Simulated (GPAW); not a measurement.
# Ta vacancy in TaC: the C K absorption edge, part 2 of 2

Aim: near-edge spectra at the defect, next to it and farther off in Ta vacancy in TaC.

GPAW 26.7.0; X-ray absorption from dipole matrix elements to empty bands, plane-wave PAW PBE.

So far. Step 3 (The field without a hole): The mesh shows no gap, so the system is treated as a metal and the core electron is put at the Fermi level (neutral cell).

The database entry behind the starting cell differs from later determinations by our own check (0.1 to 0.3 % short, probably kX units), so it need not match the best structure at ambient conditions.

## (5) Spectrum with XCH, C atom 12

The holes are 6.3 Å apart. In GPAW the data set carries the hole's charge, so charge=0 means a charged cell and charge=-1 a neutral one. The excited electron is kept in the cell, where it fills the lowest empty states and screens the hole. After the field has converged, empty bands are computed with the density fixed and the dipole matrix elements are summed.

The absorber has 1 Ta at 2.20 Å and 4 Ta at 2.22 Å (square pyramidal).

Input file xas.py:

```python
import numpy as np
from ase import Atoms
from ase.parallel import parprint, paropen
from gpaw import GPAW, PW, FermiDirac, Mixer, MixerDif, setup_paths
from gpaw.test import gen
setup_paths.insert(0, '.')
gen('C', name='fch1s', xcname='PBE', corehole=(1, 0, 1), write_xml=True)
from gpaw.mpi import world
world.barrier()

atoms = Atoms('Ta7C8',
    cell=[[0, 4.446, 4.446],
     [4.446, 0, 4.446],
     [4.446, 4.446, 0]],
    scaled_positions=[[0, 0, 0.5],
     [0, 0.5, 0],
     [0.5, 0, 0],
     [0, 0.5, 0.5],
     [0.5, 0, 0.5],
     [0.5, 0.5, 0],
     [0.5, 0.5, 0.5],
     [0.25, 0.25, 0.25],
     [0.2527354, 0.2527354, 0.7472646],
     [0.2527354, 0.7472646, 0.2527354],
     [0.7472646, 0.2527354, 0.2527354],
     [0.2527354, 0.7472646, 0.7472646],
     [0.7472646, 0.2527354, 0.7472646],
     [0.7472646, 0.7472646, 0.2527354],
     [0.75, 0.75, 0.75]],
    magmoms=[0.0, 0.0, 0.0, 0.0, 0.0, 0.0, 0.0, 0.0, 0.0, 0.0, 0.3, 0.3, 0.0, 0.3, 0.0],
    pbc=True)
atoms.calc = calc = GPAW(legacy_gpaw=True, mode=PW(400, force_complex_dtype=True), xc='PBE', setups={11: 'fch1s'},
    kpts={'size': (3, 3, 3), 'gamma': True}, occupations=FermiDirac(0.1),
    charge=-1, mixer=MixerDif(0.05, 8, 50), maxiter=150,
    convergence={'density': 0.0001, 'eigenstates': 1e-6}, txt='scf.txt')
energy = atoms.get_potential_energy() + calc.get_reference_energy()
ef = calc.get_fermi_level()
out = dict(energy=energy, fermi=ef, forces=atoms.get_forces().tolist(), magmoms=atoms.get_magnetic_moments().tolist())
parprint(f'all-electron energy {energy:.4f} eV, Fermi level {ef:.4f} eV')
ev = np.array([[calc.get_eigenvalues(k, s) for k in range(len(calc.get_ibz_k_points()))] for s in range(calc.get_number_of_spins())])
out['homo'], out['lumo'], out['counts'] = ev[ev < ef].max(), ev[ev > ef].min(), sorted(set((ev < ef).sum((0, 2)).tolist()))
out['filled'] = (ev[:, 0] < ef).sum(1).tolist()

from ase.units import Ha
from gpaw.xas import dipole_matrix_elements
nb = int(calc.get_number_of_electrons() / 2) + 119
top, nb = nb, nb + 8 + nb // 12
nscf = calc.fixed_density(kpts={'size': (4, 4, 4), 'gamma': True}, nbands=nb,
    convergence={'bands': top, 'eigenstates': 5e-3}, maxiter=60, txt='nscf.txt')
cell = atoms.cell.array
ops = [cell.T @ U.T @ np.linalg.inv(cell.T) for U in nscf.wfs.kd.symmetry.op_scc]
E = np.arange(-6, 28, 0.1)
fwhm = np.interp(E, [4, 25], [0.9, 3.5])
Y, X, zero, highest = 0, 0, 1e9, 1e9
for spin in range(nscf.get_number_of_spins()):
    wfs = nscf.wfs
    mine = wfs.bd.get_slice()  # this rank's bands
    A = dipole_matrix_elements(wfs.setups[11])
    eps = np.zeros((wfs.kd.nibzkpts, nb))
    d = np.zeros((3, A.shape[1], wfs.kd.nibzkpts, nb), complex)
    for kpt in wfs.kpt_u:
        if kpt.s == spin and 11 in kpt.P_ani:
            eps[kpt.k, mine] = kpt.eps_n * Ha
            d[:, :, kpt.k, mine] = (kpt.weight * wfs.nspins / 2) ** 0.5 * np.inner(A, kpt.P_ani[11])
    world.sum(eps)
    world.sum(d)
    T = np.einsum('amkn,bmkn->abkn', d, d.conj()).real
    T = sum(np.einsum('ai,ijkn,bj->abkn', R, T, R) for R in ops) / len(ops)
    empty = eps > ef
    zero, highest = min(zero, eps[empty].min()), min(highest, eps[:, top - 1].min())
    lines = [(eps, T, empty)] if spin == 0 else lines + [(eps, T, empty)]
for eps, T, empty in lines:
    f = np.einsum('aakn->akn', T).reshape(3, -1)
    x = eps.ravel() - zero
    w = np.interp(x, E, fwhm) / 2.35482
    g = np.exp(-0.5 * ((E[:, None] - x) / w) ** 2) / (w * (2 * np.pi) ** 0.5)
    Y = Y + (f * empty.ravel()) @ g.T
    X = X + (f * ~empty.ravel()) @ g.T
out.update(E=E.round(2).tolist(), xas=Y.tolist(), xes=X.tolist(), zero=zero, valid=highest - zero, nk=len(eps), nb=nb)
for i in range(0, len(E), 10):
    parprint(f'{E[i]:7.2f}', *(f'{v:10.3e}' for v in Y[:, i]))
import json
with paropen('out.json', 'w') as f:
    json.dump(out, f)
```

Launch:

```console
OMP_NUM_THREADS=1 mpirun -n 4 gpaw python xas.py
```

Numbers of over 12 decimals in the logs are rounded to 6 here.

Log:

```text
Input parameters:
  charge: -1
  convergence: {density: 0.0001,
                eigenstates: 1e-06}
  kpts: {gamma: True,
         size: (3, 3, 3)}
  maxiter: 150
  mixer: {backend: pulay,
          beta: 0.05,
          method: difference,
          nmaxold: 8,
          weight: 50}
  mode: {ecut: 400.0,
         force_complex_dtype: True,
         name: pw}
  occupations: {fixmagmom: False,
                name: fermi-dirac,
                width: 0.1}
  setups: {11: fch1s}
  xc: PBE

Initialize ...

[... PAW data sets ...]

Reference energy: -2977123.742849  # eV

Spin-polarized calculation.
Initial magnetic moment: 0.900000

[... convergence settings ...]
Symmetries present (total): 2
  [... symmetry matrices ...]

27 k-points: 3 x 3 x 3 Monkhorst-Pack grid
10 k-points in the irreducible part of the Brillouin zone
       k-points in crystal coordinates                weights
   0:     0.00000000    0.00000000    0.00000000          1/27
   1:     0.00000000    0.33333333    0.33333333          2/27
   2:     0.33333333   -0.33333333   -0.33333333          4/27
   3:     0.33333333   -0.33333333    0.33333333          2/27
   4:     0.33333333    0.00000000   -0.33333333          2/27
   5:     0.33333333    0.00000000    0.00000000          4/27
   6:     0.33333333    0.00000000    0.33333333          2/27
   7:     0.33333333    0.33333333   -0.33333333          4/27
   8:     0.33333333    0.33333333    0.00000000          2/27
   9:     0.33333333    0.33333333    0.33333333          4/27

Wave functions: Plane wave expansion
  Cutoff energy: 400.000 eV
  Number of coefficients (min, max): 3143, 3210
  Pulay-stress correction: 0.000000 eV/Ang^3 (de/decut=0.000000)
  Using FFTW library
  Wavefunction extrapolation:
    Improved wavefunction reuse through dual PAW basis

Occupation numbers: Fermi-Dirac:
  width: 0.1000  # eV

Eigensolver
   Davidson(niter=2)

Densities:
  Coarse grid: 30*30*30 grid
  Fine grid: 60*60*60 grid
  Total Charge: 0.000000

Density mixing:
  Method: difference
  Backend: pulay
  Linear mixing parameter: 0.05
  old densities: 8
  Width of damping distribution: 1.1
  Damping of long wavelength oscillations: 50

[... Hamiltonian set-up ...]
Number of atoms: 15
Number of atomic orbitals: 123
Number of bands in calculation: 79
Number of valence electrons: 124
Bands to converge: occupied

... initialized

Initializing position-dependent things.

Density initialized from atomic densities
Creating initial wave functions:
  79 bands from LCAO basis set

                            C
                     C
                      C

                C    Ta   C
              Ta   C

                Ta   C
         Ta   C    Ta

             Ta
              Ta

Atomic positions and initial magnetic moments

Positions:
   0 Ta     2.223000    2.223000    0.000000    ( 0.0000,  0.0000,  0.0000)
   1 Ta     2.223000    0.000000    2.223000    ( 0.0000,  0.0000,  0.0000)
   2 Ta     0.000000    2.223000    2.223000    ( 0.0000,  0.0000,  0.0000)
   3 Ta     4.446000    2.223000    2.223000    ( 0.0000,  0.0000,  0.0000)
   4 Ta     2.223000    4.446000    2.223000    ( 0.0000,  0.0000,  0.0000)
   5 Ta     2.223000    2.223000    4.446000    ( 0.0000,  0.0000,  0.0000)
   6 Ta     4.446000    4.446000    4.446000    ( 0.0000,  0.0000,  0.0000)
[...]
12 C      4.446000    6.644677    4.446000    ( 0.0000,  0.0000,  0.0000)
  13 C      4.446000    4.446000    6.644677    ( 0.0000,  0.0000,  0.3000)
  14 C      6.669000    6.669000    6.669000    ( 0.0000,  0.0000,  0.0000)

Unit cell:
           periodic     x           y           z      points  spacing
  1. axis:    yes    0.000000    4.446000    4.446000    30     0.1711
  2. axis:    yes    4.446000    0.000000    4.446000    30     0.1711
  3. axis:    yes    4.446000    4.446000    0.000000    30     0.1711

[...]
iter:  14  -170.175192c  -4.20  -3.39    -0.0726
iter:  15  -170.174615c  -4.61  -3.30    -0.0727
iter:  16  -170.174559c  -5.41  -3.71    -0.0728
iter:  17  -170.174595c  -5.45  -3.85    -0.0729
iter:  18  -170.174565c  -5.90  -3.96    -0.0729
iter:  19  -170.174571c  -6.62c -4.25c   -0.0728

Converged after 19 iterations.

Dipole moment: (0.043642, -0.000000, -0.000005) |e|*Ang

Total magnetic moment: (0.000000, 0.000000, -0.072804)
Local magnetic moments:
   0 Ta ( 0.000000,  0.000000,  0.021704)
   1 Ta ( 0.000000,  0.000000,  0.021700)
   2 Ta ( 0.000000,  0.000000,  0.000735)
   3 Ta ( 0.000000,  0.000000,  0.000735)
   4 Ta ( 0.000000,  0.000000,  0.021702)
   5 Ta ( 0.000000,  0.000000,  0.021704)
   6 Ta ( 0.000000,  0.000000,  0.025121)
   7 C  ( 0.000000,  0.000000, -0.000263)
   8 C  ( 0.000000,  0.000000, -0.000923)
   9 C  ( 0.000000,  0.000000, -0.000922)
  10 C  ( 0.000000,  0.000000, -0.002771)
  11 C  ( 0.000000,  0.000000, -0.192316)
  12 C  ( 0.000000,  0.000000, -0.000922)
  13 C  ( 0.000000,  0.000000, -0.000919)
  14 C  ( 0.000000,  0.000000, -0.000263)

Energy contributions relative to reference atoms: (reference = -2977123.742849)

Kinetic:       +127.283128
Potential:     -145.802541
External:        +0.000000
XC:            -150.590682
Entropy (-ST):   -0.084389
Local:           -1.022282
SIC:             +0.000000
--------------------------
Free energy:   -170.216766
Extrapolated:  -170.174571

Spin contamination: 0.481144 electrons
Showing only first 2 kpts
                      Up                     Down
 Kpt  Band  Eigenvalues  Occupancy  Eigenvalues  Occupancy
  0    60     11.93335    0.83245     11.95123    0.80601
  0    61     11.93335    0.83245     11.95123    0.80600
  0    62     11.99525    0.72793     11.98720    0.74357
  0    63     12.11640    0.44339     12.00525    0.70767

  1    60     10.73081    1.00000     10.73746    1.00000
  1    61     11.30282    0.99963     11.31012    0.99960
  1    62     12.84979    0.00052     12.82497    0.00067
  1    63     12.84980    0.00052     12.82497    0.00067

Fermi level: 12.09366

No gap
No difference between direct/indirect transitions

Forces in eV/Ang:
  0 Ta    0.19664   -0.61040   -0.00000
  1 Ta    0.19664    0.00000   -0.61036
  2 Ta   -0.01263   -0.00001    0.00000
  3 Ta   -0.01263    0.00001    0.00000
  4 Ta    0.19657    0.00000    0.61043
  5 Ta    0.19664    0.61040   -0.00000
  6 Ta   -0.34168    0.00000   -0.00000
[...]
12 C     0.03639   -0.05953    0.00000
 13 C     0.03630    0.00000   -0.05945
 14 C     0.05811   -0.00000   -0.00000
Scalar-relativistic atomic PBE calculation for C (Carbon, Z=6)
Core hole in 1s state (1s occupation: 1.0)
300 radial gridpoints.
|------------------------------------------------|
|------------------------------------------------|
[... the atom generator's iteration count ...]

Energy contributions:
-------------------------
Kinetic:      +26.485384
XC:            -3.485579
Potential:    -49.578981
-------------------------
Total:        -26.579177

state      eigenvalue         ekin         rmax
-----------------------------------------------
1s^1.0 :   -12.360196    17.354082        0.168
2s^2.0 :    -1.099219     2.380344        1.061
2p^2.0 :    -0.784094     2.185307        0.924
-----------------------------------------------
(units: Bohr and Hartree)

Generating PAW setup
Kinetic energy of the core from tauc = 17.362309
Cutoffs:
rc(s)=1.200
rc(p)=1.200
rc(d)=1.200
rc(vbar)=1.080
rc(comp)=1.200
rc(nct)=1.200

Kinetic energy of the core states: 17.354082
Charge: 1.0
Core electrons: 1.0
Valence electrons: 4.0
Pseudo-core charge: 0.009353
Shape function alpha=6.944
Pseudo-electron charge 3.959458
state    eigenvalue         norm
--------------------------------
2s(2) :    -1.099219     1.082315
*s    :    -0.099219
2p(2) :    -0.784094     0.892738
*p    :     0.215906
*d    :     0.000000
--------------------------------

Diagonalizing with gridspacing h=0.050

state   all-electron     PAW
-------------------------------
2s:      -1.099219    -1.100079
2p:      -0.784094    -0.785584
*d:                   -0.070724
*f:                   -0.014625
-------------------------------
all-electron energy -2977293.9174 eV, Fermi level 12.0937 eV
  -6.00  8.207e-59  1.085e-59  1.085e-59
  -5.00  2.015e-42  2.982e-43  2.982e-43
  -4.00  5.363e-29  9.246e-30  9.246e-30
  -3.00  1.561e-18  3.294e-19  3.294e-19
  -2.00  5.062e-11  1.395e-11  1.395e-11
  -1.00  1.980e-06  8.250e-07  8.250e-07
  -0.00  1.719e-04  1.603e-04  1.603e-04
[...]
25.00  2.456e-04  2.178e-04  2.178e-04
  26.00  3.153e-04  2.694e-04  2.694e-04
  27.00  3.702e-04  3.176e-04  3.176e-04
```

The job ended after 1.9 min (4 MPI ranks of Intel Xeon 6975P-C (Granite Rapids), shared host; peak memory 0.68 GiB).

The C K spectrum, C atom 12, excited-electron core hole (neutral cell) (energy from the lowest empty level; intensity scaled to a mean of 1 over the first 20 eV):

```csv
E (eV),isotropic,ε ∥ x,ε ∥ y
-2.0,0.00,0.00,0.00
-0.5,0.06,0.08,0.05
1.0,0.77,0.69,0.81
2.5,1.70,2.90,1.11
4.0,0.99,0.65,1.17
5.5,0.79,0.59,0.89
7.0,0.88,0.93,0.86
8.5,1.63,1.08,1.90
10.0,1.71,1.11,2.02
11.5,1.35,1.28,1.38
13.0,1.36,1.36,1.36
14.5,0.67,0.77,0.62
16.0,0.46,0.61,0.38
17.5,0.42,0.56,0.35
19.0,0.31,0.37,0.28
20.5,0.26,0.29,0.25
22.0,0.28,0.28,0.29
23.5,0.33,0.33,0.33
25.0,0.50,0.54,0.48
26.5,0.68,0.75,0.64
```

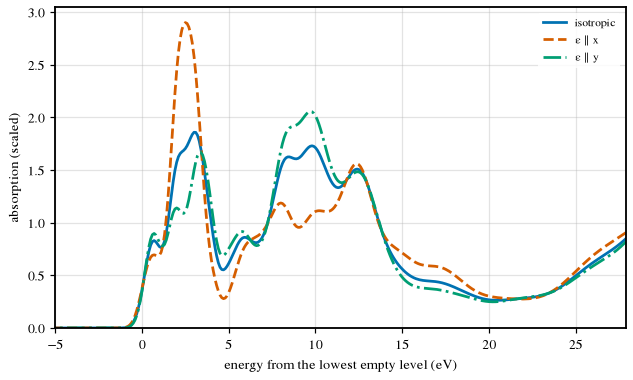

The C K edge, C atom 12, excited-electron core hole (neutral cell): main maxima at 3.0, 9.8 and 12.4 eV.

Main maxima below 24 eV (height): 0.7 eV (0.83), 3.0 eV (1.86), 5.9 eV (0.86), 9.8 eV (1.73) and 12.4 eV (1.51). A K edge sees empty p states; the first features are C p mixed into the empty d states of the Ta neighbours, and the broad ones above probably into the cations' higher empty bands.

The total-energy difference is 281.51 eV. The functional leaves an error of a few eV in such absolute values.

## (6) Spectrum with XCH, C atom 15

The holes are 6.3 Å apart. The excited electron is kept in the cell, where it fills the lowest empty states and screens the hole. After the field has converged, empty bands are computed with the density fixed and the dipole matrix elements are summed.

The absorber has 6 Ta at 2.22 Å (octahedral).

Edit xas.py of step 5 so:

```diff
@@ -31,3 +31,3 @@
     pbc=True)
-atoms.calc = calc = GPAW(legacy_gpaw=True, mode=PW(400, force_complex_dtype=True), xc='PBE', setups={11: 'fch1s'},
+atoms.calc = calc = GPAW(legacy_gpaw=True, mode=PW(400, force_complex_dtype=True), xc='PBE', setups={14: 'fch1s'},
     kpts={'size': (3, 3, 3), 'gamma': True}, occupations=FermiDirac(0.1),
@@ -57,3 +57,3 @@
     mine = wfs.bd.get_slice()  # this rank's bands
-    A = dipole_matrix_elements(wfs.setups[11])
+    A = dipole_matrix_elements(wfs.setups[14])
     eps = np.zeros((wfs.kd.nibzkpts, nb))
@@ -61,5 +61,5 @@
     for kpt in wfs.kpt_u:
-        if kpt.s == spin and 11 in kpt.P_ani:
+        if kpt.s == spin and 14 in kpt.P_ani:
             eps[kpt.k, mine] = kpt.eps_n * Ha
-            d[:, :, kpt.k, mine] = (kpt.weight * wfs.nspins / 2) ** 0.5 * np.inner(A, kpt.P_ani[11])
+            d[:, :, kpt.k, mine] = (kpt.weight * wfs.nspins / 2) ** 0.5 * np.inner(A, kpt.P_ani[14])
     world.sum(eps)
```

Log:

```text
Input parameters:
  charge: -1
  convergence: {density: 0.0001,
                eigenstates: 1e-06}
  kpts: {gamma: True,
         size: (3, 3, 3)}
  maxiter: 150
  mixer: {backend: pulay,
          beta: 0.05,
          method: difference,
          nmaxold: 8,
          weight: 50}
  mode: {ecut: 400.0,
         force_complex_dtype: True,
         name: pw}
  occupations: {fixmagmom: False,
[...]
2s:      -1.099219    -1.100079
2p:      -0.784094    -0.785584
*d:                   -0.070724
*f:                   -0.014625
-------------------------------
all-electron energy -2977293.2245 eV, Fermi level 12.2417 eV
  -6.00  2.287e-59  2.287e-59  2.287e-59
  -5.00  5.871e-43  5.871e-43  5.871e-43
  -4.00  1.694e-29  1.694e-29  1.694e-29
  -3.00  5.576e-19  5.576e-19  5.576e-19
[...]
26.00  2.859e-04  2.859e-04  2.859e-04
  27.00  3.599e-04  3.599e-04  3.599e-04
[key lines of the parts left out:]
Converged after 24 iterations.
Dipole moment: (0.128961, 0.128961, 0.128958) |e|*Ang
Free energy:   -169.526743
Fermi level: 12.24172
```

Elapsed: 2 min, on 4 MPI ranks; peak memory 0.69 GiB; 8.1 min of CPU time.

The C K spectrum, C atom 15, excited-electron core hole (neutral cell) (energy from the lowest empty level; intensity scaled to a mean of 1 over the first 20 eV):

```
E (eV)  intensity
  -2.0       0.00
  -0.5       0.06
   1.0       0.97
   2.5       1.54
   4.0       1.12
   5.5       0.67
   7.0       1.05
   8.5       1.95
  10.0       1.62
  11.5       1.21
  13.0       1.06
  14.5       0.54
  16.0       0.42
  17.5       0.39
  19.0       0.30
  20.5       0.31
  22.0       0.28
  23.5       0.28
  25.0       0.45
  26.5       0.70
```

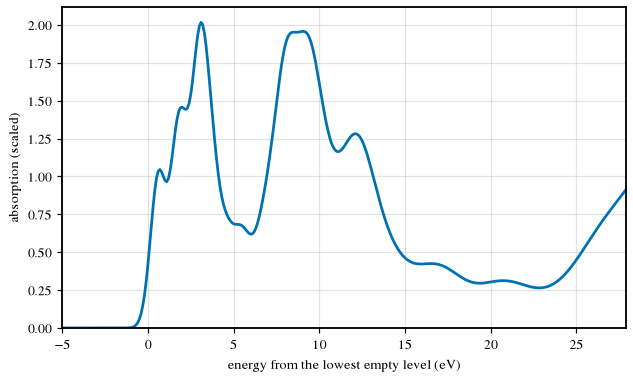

The C K edge, C atom 15, excited-electron core hole (neutral cell): main maxima at 3.1, 9.1 and 12.1 eV.

Main maxima below 24 eV (height): 0.7 eV (1.05), 3.1 eV (2.02), 9.1 eV (1.96) and 12.1 eV (1.28). 

The total-energy difference is 282.20 eV.

## (7) Site by site

```csv
atom,surroundings,onset shift (eV),energy of the highest intensity below 16 eV
12,1 Ta at 2.20 Å and 4 Ta at 2.22 Å (square pyramidal),+0.00,3.0
15,6 Ta at 2.22 Å (octahedral),+0.69,3.1
```

On one energy scale, from the first site's zero:

| E (eV) | atom 12 | atom 15 |
| --- | --- | --- |
| -2.0 | 0.00 | 0.00 |
| -1.0 | 0.00 | 0.00 |
| 0.0 | 0.36 | 0.02 |
| 1.0 | 0.77 | 0.81 |
| 2.0 | 1.58 | 1.05 |
| 3.0 | 1.86 | 1.45 |
| 4.0 | 0.99 | 1.94 |
| 5.0 | 0.61 | 0.87 |
| 6.0 | 0.86 | 0.68 |
| 7.0 | 0.88 | 0.66 |
| 8.0 | 1.52 | 1.30 |
| 9.0 | 1.61 | 1.94 |
| 10.0 | 1.71 | 1.94 |
| 11.0 | 1.37 | 1.41 |
| 12.0 | 1.46 | 1.18 |
| 13.0 | 1.36 | 1.27 |
| 14.0 | 0.84 | 0.93 |
| 15.0 | 0.56 | 0.58 |
| 16.0 | 0.46 | 0.44 |
| 17.0 | 0.44 | 0.42 |
| 18.0 | 0.39 | 0.41 |
| 19.0 | 0.31 | 0.33 |
| 20.0 | 0.27 | 0.30 |
| 21.0 | 0.27 | 0.31 |
| 22.0 | 0.28 | 0.30 |
| 23.0 | 0.31 | 0.27 |
| 24.0 | 0.38 | 0.27 |
| 25.0 | 0.50 | 0.35 |
| 26.0 | 0.62 | 0.50 |
| 27.0 | 0.73 | 0.67 |

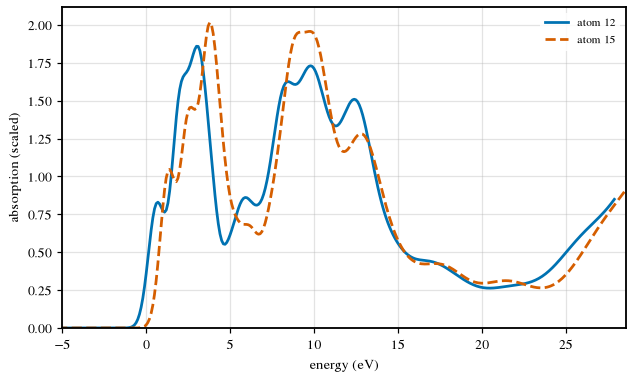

The sites' spectra.

## (8) What came out

- absorber and edge: C K, atom 12 of the ground-state input (counted from 1)
- surroundings: 1 Ta at 2.20 Å and 4 Ta at 2.22 Å (square pyramidal)
- highest intensity below 16 eV: 3.0 eV above the zero, height 1.86
- photon energy of the zero (spin-polarised hole, raw): 281.5 eV (uncertain by a few eV)

**Reading.** The C K edge of atom 12, with 1 Ta at 2.20 Å and 4 Ta at 2.22 Å (square pyramidal), has its highest intensity of the first 16 eV at 3.0 eV above the zero, near 285 eV in photon energy (uncertain by a few eV), 1.9 times the mean level of the first 20 eV (Gaussian full width 0.9 eV up to 4 eV, rising linearly to 3.5 eV at 25 eV). The C K spectra of the 2 sites differ in shape by up to 16 % r.m.s. after the best shift, and their zeros spread over 0.69 eV. Atom 12 is next to the vacancy, atom 15 farther off. At the C K edge of atom 12 polarisation matters most near 2.5 eV, where the curves differ by 1.8 on this scale. The hole lies in one spin channel, while the script sums the empty states of both and takes the lower zero; where the two channels are split, this blurs and shifts the curve. The starting moments shrank to 0.00 μB or less, so this is hardly a magnetic state. In so small a cell the defects form an ordered array, and no site is far from one. The holes are only 6.3 Å apart, so the shape is probably not converged with cell size; no larger cell was run here. The mesh is coarse (0.31 Å⁻¹ between points), so small maxima may be mesh ripples.

[Banner, clock and machine lines of the logs are left out without a mark of their own.]

[Logs are printed without paths, hosts, clocks, repeated set-up lines and the standing remarks that a program may print on its own settings, such as how far it seeks lower states.]

[Hosts, paths, dates, database ids (printed as entryN), source tags and the programs' standing remarks are cut or masked in the printed files.]

[Lists of maxima count a maximum above −3 eV only where it reaches 4 % of the highest in the window and stands out from its surroundings by 2 % of it (1.5 % where it reaches 55 %); shoulders and weaker maxima are passed over, and of the rest the first, up to two pre-edge ones and the few strongest are named.]
